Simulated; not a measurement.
# Formation energy of H_Cl in NaCl

H on a Cl site (H_Cl) in NaCl (Fm3̄m), in a supercell of 54 atoms, by r²SCAN, at geometries from PBEsol. Formation energies are given with chemical potentials of the pure elements. For Cl that is the Cl-rich limit. Other conditions shift all charge states alike, by an amount that depends on the compounds of H too. The solid line is the lowest formation energy, dotted lines continue each charge state, and the slope is the charge.

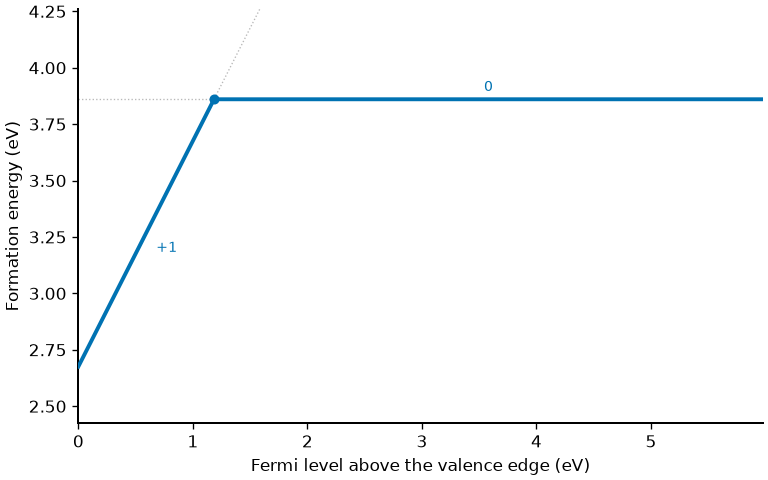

As the Fermi level rises through the gap, the lowest state goes +1 → 0. The transition level is ε(+1/0) = 1.18 eV above the valence edge.

Charge states from +1 to −1 were run. In charge state −1 carriers would sit in a band of the host, so it is left out. Charged states carry corrections for the periodic images and the potential's zero, of up to 0.17 eV. The gap is 5.98 eV in r²SCAN, as a rule still less than the measured one. H is taken from the pure element. If one of its compounds is more stable under these conditions, the defect costs more, by the same amount in every charge state.

Unless a measurement is named, the values are calculated.

Wall times in the study that this comes from, which may hold more runs than are used here, all on 4 threads of Arm Neoverse V2, shared host:

| run | level | formula | atoms | charge | k-mesh | cutoff | wall time |
| --- | --- | --- | --- | --- | --- | --- | --- |
| SCF | r2SCAN, spin-polarised | Na27HCl26 | 54 | -1 | 1×1×1 | 500 eV | 1.7 min |
| SCF | r2SCAN | Na27HCl26 | 54 | 0 | 1×1×1 | 500 eV | 30 s |
| SCF | r2SCAN, spin-polarised | Na27HCl26 | 54 | +1 | 1×1×1 | 500 eV | 89 s |
| SCF and bands | r2SCAN | NaCl | 2 | 0 | 3×3×3 | 500 eV | 0.96 s |
| place-levels (post-processing) | r2SCAN | Na27HCl26 | 54 | 0 | – | – | 0.15 s |

Each time is that of one step. Some steps read the files of earlier runs, which need not all be listed here.
